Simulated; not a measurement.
# MgNH (triplet): wave-function methods side by side at distance N1–Mg2 = 6.258 Å, 6-31G

How much of the correlation energy of MgNH (triplet) does each wave-function method recover here?

Method: 6-31G, core rule «outside noble gas», up to 6 orbitals frozen; program: unnamed code, Gaussian basis.

Plan: UHF; CCSD(T) on ROHF; CCSD(T) on UHF; BCCD(T) on ROHF; CISD as a restricted active space (open shells left free, so some higher excitations enter); CCSDT(Q) on ROHF; CCSDT(Q) on UHF; CISDTQ; CCSDTQ on ROHF; CCSDTQ on UHF; CASSCF and MRCISD+Q, 4 electrons in 4 orbitals; CASSCF and NEVPT2, 4 electrons in 4 orbitals; CASSCF and MRCISD+Q, 8 electrons in 9 orbitals; CASSCF and NEVPT2, 8 electrons in 9 orbitals; Full CI.

29 further runs of the same task are left out: 14 for a known fault of the program, 12 that didn't finish, 3 set aside as unsound or not needed. Runs told in other sessions of the task aren't counted.

## (1) The system

The geometry derives from a PBE0/def2-TZVP stationary point (not a proven minimum). One bond is set to the value named and the two fragments are kept rigid.

3 atoms, charge 0, spin multiplicity 3.

Atoms are counted from 1 here; the program's logs count them from 0.

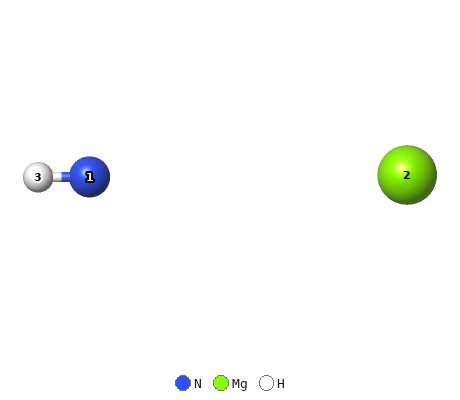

The geometry (nitrogen blue, magnesium green, hydrogen white); atoms are numbered from 1 in the order of the file.

In the tables R marks a restricted open-shell determinant and U an unrestricted one; 'pair' is the active space of 4 electrons in 4 orbitals; 'valence' is the active space of 8 electrons in 9 orbitals; energies count from the table's Hartree-Fock row.

## (2) UHF

Contents of in.yaml:

```yaml
crystal:
  periodic: [false, false, false]
  atoms:
    - {symbol: N, position_ang: [0.000000, 0.000000, 1.749000]}
    - {symbol: Mg, position_ang: [0.000000, 0.000000, -4.509000]}
    - {symbol: H, position_ang: [0.000000, 0.000000, 2.760000]}
basis:
  gaussian: {orbitals: 6-31G}
magnetization: {spin_polarized: true, initial_magnetization: 2}
hamiltonian: {xc: hf}
output: {orbitals: {seedname: orbitals}}
```

Started as:

```sh
$ dft run in.yaml --threads 1 --pin off --events-out ev --progress --plain --max-ram 2393MiB
```

The log of the run:

```text
Functional definition: HF
  name "HF"
  cite "Fock, Z. Phys. 61, 126 (1930) doi:10.1007/BF01340294"
  parent pbe
  exchange = exact_x
  correlation = 0
296 factors; integrals over basis functions are off by at most 4.0e-4 eV
mean field evaluation 1: about -6926.0213 eV, gradient 6.8e0 eV
mean field evaluation 2: about -6926.0314 eV, gradient 6.8e0 eV
mean field evaluation 4: about -6926.3244 eV, gradient 5.2e-1 eV
mean field evaluation 8: about -6926.3290 eV, gradient 4.5e-3 eV
mean field evaluation 16: about -6926.2166 eV, gradient 8.0e-1 eV
mean field evaluation 32: about -6921.2826 eV, gradient 7.1e0 eV
mean field evaluation 64: about -6918.2868 eV, gradient 6.6e0 eV
mean field evaluation 96: about -6926.3276 eV, gradient 5.1e-2 eV
mean field -6926.32903296 eV, -254.5378971267 hartree, gradient 1.1e-5 eV, S^2 2.011816; 0 other end points of the search recorded, 0 dependent functions left out
reference -6926.32903296 eV, -254.5378971267 hartree; 11, 9 occupied and 13, 15 virtual orbitals, 296 factors
Total energy: -6926.32903296 eV, -254.5378971267 hartree
```

Wall time 0.21 s (1 thread of Arm Neoverse V2, shared host).

From the report: ⟨S²⟩ of the determinant 2.012 (pure triplet: 2.00).

## (3) CCSD(T) on ROHF

in.yaml, as its differences from that of step 2:

```diff
@@ -8,4 +8,4 @@
   gaussian: {orbitals: 6-31G}
-magnetization: {spin_polarized: true, initial_magnetization: 2}
-hamiltonian: {xc: hf}
-output: {orbitals: {seedname: orbitals}}
+magnetization: {spin_polarized: false, initial_magnetization: 2}
+correlation: {method: ccsd_t, electrons: outside_noble_gas}
+output: {forces: true}
```

Same command.

The log of the run, shortened:

```text
Functional definition: HF
  name "HF"
  cite "Fock, Z. Phys. 61, 126 (1930) doi:10.1007/BF01340294"
  parent pbe
[...]
296 factors; integrals over basis functions are off by at most 4.0e-4 eV
[...]
mean field -6926.20656457 eV, -254.5333964965 hartree, gradient 4.2e-6 eV, S^2 2.000000; 5 other end points of the search recorded, 0 dependent functions left out
[...]
determinant -6926.20656457 eV, -254.5333964965 hartree, with singles and doubles -6929.04772482 eV, -254.6378072098 hartree
determinant -6922.48068863 eV, -254.3964730813 hartree, with singles and doubles -6925.26137901 eV, -254.4986615679 hartree
determinant -6921.57757090 eV, -254.3632841166 hartree, with singles and doubles -6924.06126506 eV, -254.4545581938 hartree
determinant -6921.57459056 eV, -254.3631745913 hartree, with singles and doubles -6924.06150410 eV, -254.4545669782 hartree
6 core orbitals not correlated: weight in the atoms' cores, before any rotation towards them, 1.000 or more for the frozen orbitals, at most 0.000 for the correlated occupied ones
reference -6926.20656457 eV, -254.5333964965 hartree; 5, 3 occupied and 13, 15 virtual orbitals, 296 factors
second order -2.02194794 eV of doubles, -0.06606830 eV of singles
cycle   1  -2.84120580 eV  change   -4.6e-5 eV  update   3.1e-4
[...]
cycle   7  -2.84142921 eV  change   -2.0e-6 eV  update   8.1e-7
perturbative correction -0.01128764 eV, -0.0004148131 hartree
[...]
Total energy: -6929.05928143 eV, -254.6382319073 hartree
Atom 0 at     0.000000     0.000000     1.749000 Å, force    -0.000000     0.000000    -1.999450 eV/Å
Atom 1 at     0.000000     0.000000    -4.509000 Å, force     0.000000    -0.000000     0.005567 eV/Å
Atom 2 at     0.000000     0.000000     2.760000 Å, force     0.000000    -0.000000     1.993883 eV/Å
Dipole moment:     0.000000     0.000000     0.419802 e Å
```

Run time: 0.93 s. Hardware: 1 thread of Arm Neoverse V2, shared host.

From the report: correlation -2.8527 eV; T1 0.016; largest double amplitude 0.12.

## (4) CCSD(T) on UHF

in.yaml, as its differences from that of step 3:

```diff
@@ -8,3 +8,3 @@
   gaussian: {orbitals: 6-31G}
-magnetization: {spin_polarized: false, initial_magnetization: 2}
+magnetization: {spin_polarized: true, initial_magnetization: 2}
 correlation: {method: ccsd_t, electrons: outside_noble_gas}
```

The command is unchanged.

The log of the run, shortened:

```text
Functional definition: HF
  name "HF"
  cite "Fock, Z. Phys. 61, 126 (1930) doi:10.1007/BF01340294"
  parent pbe
[...]
296 factors; integrals over basis functions are off by at most 4.0e-4 eV
[...]
mean field -6926.32903296 eV, -254.5378971267 hartree, gradient 3.5e-6 eV, S^2 2.011816; 15 other end points of the search recorded, 0 dependent functions left out
determinant -6926.32903296 eV, -254.5378971267 hartree, with singles and doubles -6929.04875776 eV, -254.6378451697 hartree
determinant -6923.42864942 eV, -254.4313099978 hartree, with singles and doubles -6926.02804608 eV, -254.5268360631 hartree
determinant -6923.42861909 eV, -254.4313088832 hartree, with singles and doubles -6926.02844605 eV, -254.5268507618 hartree
determinant -6923.39384737 eV, -254.4300310459 hartree, with singles and doubles -6925.99433676 eV, -254.5255972685 hartree
[...]
6 core orbitals not correlated: weight in the atoms' cores, before any rotation towards them, 1.000 or more for the frozen orbitals, at most 0.000 for the correlated occupied ones
reference -6926.32903296 eV, -254.5378971267 hartree; 5, 3 occupied and 13, 15 virtual orbitals, 296 factors
second order -1.99609085 eV of doubles, -0.00000000 eV of singles
cycle   1  -2.71971185 eV  change    1.3e-5 eV  update   3.3e-4
[...]
cycle  11  -2.71988712 eV  change    8.7e-8 eV  update   1.5e-7
perturbative correction -0.01129781 eV, -0.0004151870 hartree
[...]
Total energy: -6929.06021789 eV, -254.6382663218 hartree
Atom 0 at     0.000000     0.000000     1.749000 Å, force    -0.000000    -0.000000    -1.999249 eV/Å
Atom 1 at     0.000000     0.000000    -4.509000 Å, force    -0.000000    -0.000000     0.005563 eV/Å
Atom 2 at     0.000000     0.000000     2.760000 Å, force     0.000000     0.000000     1.993686 eV/Å
Dipole moment:     0.000000     0.000000     0.419792 e Å
```

Wall time 1.1 s (1 thread of Arm Neoverse V2, shared host).

From the report: ⟨S²⟩ of the determinant 2.012 (pure triplet: 2.00); correlation -2.7312 eV; T1 0.008; largest double amplitude 0.12.

## (5) BCCD(T) on ROHF

in.yaml, as its differences from that of step 4:

```diff
@@ -8,4 +8,3 @@
   gaussian: {orbitals: 6-31G}
-magnetization: {spin_polarized: true, initial_magnetization: 2}
-correlation: {method: ccsd_t, electrons: outside_noble_gas}
-output: {forces: true}
+magnetization: {spin_polarized: false, initial_magnetization: 2}
+correlation: {method: bccd_t, electrons: outside_noble_gas}
```

The command is unchanged.

The log of the run, shortened:

```text
Functional definition: HF
  name "HF"
  cite "Fock, Z. Phys. 61, 126 (1930) doi:10.1007/BF01340294"
  parent pbe
[...]
296 factors; integrals over basis functions are off by at most 4.0e-4 eV
[...]
mean field -6926.20656457 eV, -254.5333964965 hartree, gradient 4.2e-6 eV, S^2 2.000000; 5 other end points of the search recorded, 0 dependent functions left out
[...]
determinant -6926.20656457 eV, -254.5333964965 hartree, with singles and doubles -6929.04772482 eV, -254.6378072098 hartree
determinant -6922.48068863 eV, -254.3964730813 hartree, with singles and doubles -6925.26137901 eV, -254.4986615679 hartree
determinant -6921.57757090 eV, -254.3632841166 hartree, with singles and doubles -6924.06126506 eV, -254.4545581938 hartree
determinant -6921.57459056 eV, -254.3631745913 hartree, with singles and doubles -6924.06150410 eV, -254.4545669782 hartree
6 core orbitals not correlated: weight in the atoms' cores, before any rotation towards them, 1.000 or more for the frozen orbitals, at most 0.000 for the correlated occupied ones
reference -6926.20656457 eV, -254.5333964965 hartree; 5, 3 occupied and 13, 15 virtual orbitals, 296 factors
second order -2.02194794 eV of doubles, -0.06606830 eV of singles
cycle   1  -2.84171820 eV  change   -5.6e-4 eV  update   2.7e-3
[...]
cycle   7  -2.84041337 eV  change   -5.3e-6 eV  update   6.5e-6
perturbative correction -0.01211253 eV, -0.0004451271 hartree
Total energy: -6929.05909046 eV, -254.6382248896 hartree
```

Run time: 0.87 s. Hardware: 1 thread of Arm Neoverse V2, shared host.

From the report: correlation -2.8525 eV; largest double amplitude 0.12.

## (6) CISD as a restricted active space (open shells left free, so some higher excitations enter)

in.yaml, as its differences from that of step 5:

```diff
@@ -9,2 +9,2 @@
 magnetization: {spin_polarized: false, initial_magnetization: 2}
-correlation: {method: bccd_t, electrons: outside_noble_gas}
+correlation: {active_space: {ras: {orbitals: [3, 2, 13], electrons: 8, max_holes: 2, max_particles: 2}, fixed_orbitals: true}}
```

The command is unchanged.

The log of the run:

```text
Functional definition: HF
  name "HF"
  cite "Fock, Z. Phys. 61, 126 (1930) doi:10.1007/BF01340294"
  parent pbe
  exchange = exact_x
  correlation = 0
296 factors; integrals over basis functions are off by at most 4.0e-4 eV
mean field evaluation 1: about -6917.2972 eV, gradient 2.9e1 eV
mean field evaluation 2: about -6917.3035 eV, gradient 2.9e1 eV
mean field evaluation 4: about -6918.3929 eV, gradient 2.0e1 eV
mean field evaluation 8: about -6921.4032 eV, gradient 7.8e0 eV
mean field evaluation 16: about -6921.5775 eV, gradient 4.6e-3 eV
mean field evaluation 32: about -6926.2066 eV, gradient 8.2e-3 eV
mean field evaluation 64: about -6922.8043 eV, gradient 2.1e0 eV
mean field evaluation 96: about -6921.5704 eV, gradient 4.5e-1 eV
mean field evaluation 128: about -6920.6819 eV, gradient 9.2e0 eV
mean field -6926.20656457 eV, -254.5333964965 hartree, gradient 4.2e-6 eV, S^2 2.000000; 5 other end points of the search recorded, 0 dependent functions left out
reference -6926.20656457 eV, -254.5333964965 hartree; 11, 9 occupied and 13, 15 virtual orbitals, 296 factors
state -6928.86781207 eV, -254.6311955381 hartree
Total energy: -6928.86781207 eV, -254.6311955381 hartree
```

Run time: 0.75 s. Hardware: 1 thread of Arm Neoverse V2, shared host.

From the report: 3,908 determinants.

## (7) CCSDT(Q) on ROHF

in.yaml, as its differences from that of step 6:

```diff
@@ -9,2 +9,2 @@
 magnetization: {spin_polarized: false, initial_magnetization: 2}
-correlation: {active_space: {ras: {orbitals: [3, 2, 13], electrons: 8, max_holes: 2, max_particles: 2}, fixed_orbitals: true}}
+correlation: {method: ccsdt_q, electrons: outside_noble_gas}
```

Same command.

The log of the run, shortened:

```text
Functional definition: HF
  name "HF"
  cite "Fock, Z. Phys. 61, 126 (1930) doi:10.1007/BF01340294"
  parent pbe
[...]
472 factors; integrals over basis functions are off by at most 1.1e-7 eV
[...]
mean field -6926.20653531 eV, -254.5333954213 hartree, gradient 4.2e-6 eV, S^2 2.000000; 5 other end points of the search recorded, 0 dependent functions left out
[...]
determinant -6926.20653531 eV, -254.5333954213 hartree, with singles and doubles -6929.04770440 eV, -254.6378064593 hartree
determinant -6922.48068578 eV, -254.3964729766 hartree, with singles and doubles -6925.26139871 eV, -254.4986622918 hartree
determinant -6921.57755747 eV, -254.3632836234 hartree, with singles and doubles -6924.06126035 eV, -254.4545580207 hartree
determinant -6921.57457728 eV, -254.3631741034 hartree, with singles and doubles -6924.06149730 eV, -254.4545667282 hartree
6 core orbitals not correlated: weight in the atoms' cores, before any rotation towards them, 1.000 or more for the frozen orbitals, at most 0.000 for the correlated occupied ones
reference -6926.20653531 eV, -254.5333954213 hartree; 5, 3 occupied and 13, 15 virtual orbitals, 472 factors
second order -2.02198344 eV of doubles, -0.06606735 eV of singles
cycle   1  -2.56588439 eV  change   -4.8e-1 eV  update   8.0e-2
[...]
cycle  21  -2.85555264 eV  change   -1.3e-8 eV  update   7.0e-7
perturbative correction -0.00223689 eV, -0.0000822044 hartree
Total energy: -6929.06432485 eV, -254.6384172498 hartree
```

It took 2.7 s on 1 thread of Arm Neoverse V2, shared host.

From the report: correlation -2.8578 eV; T1 0.016; largest double amplitude 0.12.

## (8) CCSDT(Q) on UHF

in.yaml, as its differences from that of step 7:

```diff
@@ -8,3 +8,3 @@
   gaussian: {orbitals: 6-31G}
-magnetization: {spin_polarized: false, initial_magnetization: 2}
+magnetization: {spin_polarized: true, initial_magnetization: 2}
 correlation: {method: ccsdt_q, electrons: outside_noble_gas}
```

Launched as before.

The log of the run, shortened:

```text
Functional definition: HF
  name "HF"
  cite "Fock, Z. Phys. 61, 126 (1930) doi:10.1007/BF01340294"
  parent pbe
[...]
472 factors; integrals over basis functions are off by at most 1.1e-7 eV
[...]
mean field -6926.32900144 eV, -254.5378959686 hartree, gradient 3.5e-6 eV, S^2 2.011816; 15 other end points of the search recorded, 0 dependent functions left out
determinant -6926.32900144 eV, -254.5378959686 hartree, with singles and doubles -6929.04873739 eV, -254.6378444213 hartree
determinant -6923.42863823 eV, -254.4313095865 hartree, with singles and doubles -6926.02804162 eV, -254.5268358991 hartree
determinant -6923.42860687 eV, -254.4313084340 hartree, with singles and doubles -6926.02845190 eV, -254.5268509765 hartree
determinant -6923.39384314 eV, -254.4300308906 hartree, with singles and doubles -6925.99434242 eV, -254.5255974763 hartree
determinant -6923.16860285 eV, -254.4217534625 hartree, with singles and doubles -6926.43082753 eV, -254.5416380083 hartree
determinant -6923.16850043 eV, -254.4217496988 hartree, with singles and doubles -6926.44071639 eV, -254.5420014170 hartree
determinant -6923.12554632 eV, -254.4201711641 hartree, with singles and doubles -6926.09039260 eV, -254.5291272555 hartree
determinant -6923.12461727 eV, -254.4201370224 hartree, with singles and doubles -6926.08554567 eV, -254.5289491338 hartree
6 core orbitals not correlated: weight in the atoms' cores, before any rotation towards them, 1.000 or more for the frozen orbitals, at most 0.000 for the correlated occupied ones
reference -6926.32900144 eV, -254.5378959686 hartree; 5, 3 occupied and 13, 15 virtual orbitals, 472 factors
second order -1.99612583 eV of doubles, -0.00000000 eV of singles
cycle   1  -2.44764090 eV  change   -4.5e-1 eV  update   7.9e-2
[...]
cycle  21  -2.73405234 eV  change   -2.1e-8 eV  update   6.1e-7
perturbative correction -0.00222559 eV, -0.0000817889 hartree
Total energy: -6929.06527937 eV, -254.6384523276 hartree
```

Wall time 2.7 s (1 thread of Arm Neoverse V2, shared host).

From the report: ⟨S²⟩ of the determinant 2.012 (pure triplet: 2.00); correlation -2.7363 eV; T1 0.008; largest double amplitude 0.12.

## (9) CISDTQ

in.yaml, as its differences from that of step 8:

```diff
@@ -8,3 +8,3 @@
   gaussian: {orbitals: 6-31G}
-magnetization: {spin_polarized: true, initial_magnetization: 2}
-correlation: {method: ccsdt_q, electrons: outside_noble_gas}
+magnetization: {spin_polarized: false, initial_magnetization: 2}
+correlation: {active_space: {ras: {orbitals: [3, 2, 13], electrons: 8, max_holes: 4, max_particles: 4}, fixed_orbitals: true}}
```

The command is unchanged.

The log of the run:

```text
Functional definition: HF
  name "HF"
  cite "Fock, Z. Phys. 61, 126 (1930) doi:10.1007/BF01340294"
  parent pbe
  exchange = exact_x
  correlation = 0
296 factors; integrals over basis functions are off by at most 4.0e-4 eV
mean field evaluation 1: about -6917.2972 eV, gradient 2.9e1 eV
mean field evaluation 2: about -6917.3035 eV, gradient 2.9e1 eV
mean field evaluation 4: about -6918.3929 eV, gradient 2.0e1 eV
mean field evaluation 8: about -6921.4032 eV, gradient 7.8e0 eV
mean field evaluation 16: about -6921.5775 eV, gradient 4.6e-3 eV
mean field evaluation 32: about -6926.2066 eV, gradient 8.2e-3 eV
mean field evaluation 64: about -6922.8043 eV, gradient 2.1e0 eV
mean field evaluation 96: about -6921.5704 eV, gradient 4.5e-1 eV
mean field evaluation 128: about -6920.6819 eV, gradient 9.2e0 eV
mean field -6926.20656457 eV, -254.5333964965 hartree, gradient 4.2e-6 eV, S^2 2.000000; 5 other end points of the search recorded, 0 dependent functions left out
reference -6926.20656457 eV, -254.5333964965 hartree; 11, 9 occupied and 13, 15 virtual orbitals, 296 factors
state -6929.06019802 eV, -254.6382655915 hartree
Total energy: -6929.06019802 eV, -254.6382655915 hartree
```

It took 4.2 s on 1 thread of Arm Neoverse V2, shared host.

From the report: 276,300 determinants.

## (10) CCSDTQ on ROHF

in.yaml, as its differences from that of step 9:

```diff
@@ -9,2 +9,2 @@
 magnetization: {spin_polarized: false, initial_magnetization: 2}
-correlation: {active_space: {ras: {orbitals: [3, 2, 13], electrons: 8, max_holes: 4, max_particles: 4}, fixed_orbitals: true}}
+correlation: {method: ccsdtq, electrons: outside_noble_gas}
```

Same command.

The log of the run, shortened:

```text
Functional definition: HF
  name "HF"
  cite "Fock, Z. Phys. 61, 126 (1930) doi:10.1007/BF01340294"
  parent pbe
[...]
472 factors; integrals over basis functions are off by at most 1.1e-7 eV
[...]
mean field -6926.20653531 eV, -254.5333954213 hartree, gradient 4.2e-6 eV, S^2 2.000000; 5 other end points of the search recorded, 0 dependent functions left out
[...]
determinant -6926.20653531 eV, -254.5333954213 hartree, with singles and doubles -6929.04770440 eV, -254.6378064593 hartree
determinant -6922.48068578 eV, -254.3964729766 hartree, with singles and doubles -6925.26139871 eV, -254.4986622918 hartree
determinant -6921.57755747 eV, -254.3632836234 hartree, with singles and doubles -6924.06126035 eV, -254.4545580207 hartree
determinant -6921.57457728 eV, -254.3631741034 hartree, with singles and doubles -6924.06149730 eV, -254.4545667282 hartree
6 core orbitals not correlated: weight in the atoms' cores, before any rotation towards them, 1.000 or more for the frozen orbitals, at most 0.000 for the correlated occupied ones
reference -6926.20653531 eV, -254.5333954213 hartree; 5, 3 occupied and 13, 15 virtual orbitals, 472 factors
second order -2.02198344 eV of doubles, -0.06606735 eV of singles
cycle   1  -2.56588439 eV  change   -4.8e-1 eV  update   8.0e-2
[...]
cycle  24  -2.85821406 eV  change   -2.2e-9 eV  update   7.0e-7
Total energy: -6929.06474937 eV, -254.6384328506 hartree
```

Run time: 22 s. Hardware: 1 thread of Arm Neoverse V2, shared host.

From the report: correlation -2.8582 eV; T1 0.016; largest double amplitude 0.12.

## (11) CCSDTQ on UHF

in.yaml, as its differences from that of step 10:

```diff
@@ -8,3 +8,3 @@
   gaussian: {orbitals: 6-31G}
-magnetization: {spin_polarized: false, initial_magnetization: 2}
+magnetization: {spin_polarized: true, initial_magnetization: 2}
 correlation: {method: ccsdtq, electrons: outside_noble_gas}
```

The command is unchanged.

The log of the run, shortened:

```text
Functional definition: HF
  name "HF"
  cite "Fock, Z. Phys. 61, 126 (1930) doi:10.1007/BF01340294"
  parent pbe
[...]
472 factors; integrals over basis functions are off by at most 1.1e-7 eV
[...]
mean field -6926.32900144 eV, -254.5378959686 hartree, gradient 3.5e-6 eV, S^2 2.011816; 15 other end points of the search recorded, 0 dependent functions left out
determinant -6926.32900144 eV, -254.5378959686 hartree, with singles and doubles -6929.04873739 eV, -254.6378444213 hartree
determinant -6923.42863823 eV, -254.4313095865 hartree, with singles and doubles -6926.02804162 eV, -254.5268358991 hartree
determinant -6923.42860687 eV, -254.4313084340 hartree, with singles and doubles -6926.02845190 eV, -254.5268509765 hartree
determinant -6923.39384314 eV, -254.4300308906 hartree, with singles and doubles -6925.99434242 eV, -254.5255974763 hartree
determinant -6923.16860285 eV, -254.4217534625 hartree, with singles and doubles -6926.43082753 eV, -254.5416380083 hartree
determinant -6923.16850043 eV, -254.4217496988 hartree, with singles and doubles -6926.44071639 eV, -254.5420014170 hartree
determinant -6923.12554632 eV, -254.4201711641 hartree, with singles and doubles -6926.09039260 eV, -254.5291272555 hartree
determinant -6923.12461727 eV, -254.4201370224 hartree, with singles and doubles -6926.08554567 eV, -254.5289491338 hartree
6 core orbitals not correlated: weight in the atoms' cores, before any rotation towards them, 1.000 or more for the frozen orbitals, at most 0.000 for the correlated occupied ones
reference -6926.32900144 eV, -254.5378959686 hartree; 5, 3 occupied and 13, 15 virtual orbitals, 472 factors
second order -1.99612583 eV of doubles, -0.00000000 eV of singles
cycle   1  -2.44764090 eV  change   -4.5e-1 eV  update   7.9e-2
[...]
cycle  26  -2.73669932 eV  change    2.5e-9 eV  update   8.5e-7
Total energy: -6929.06570077 eV, -254.6384678138 hartree
```

It took 23 s on 1 thread of Arm Neoverse V2, shared host.

From the report: ⟨S²⟩ of the determinant 2.012 (pure triplet: 2.00); correlation -2.7367 eV; T1 0.008; largest double amplitude 0.12.

(Part 1 of 2 ends here.)
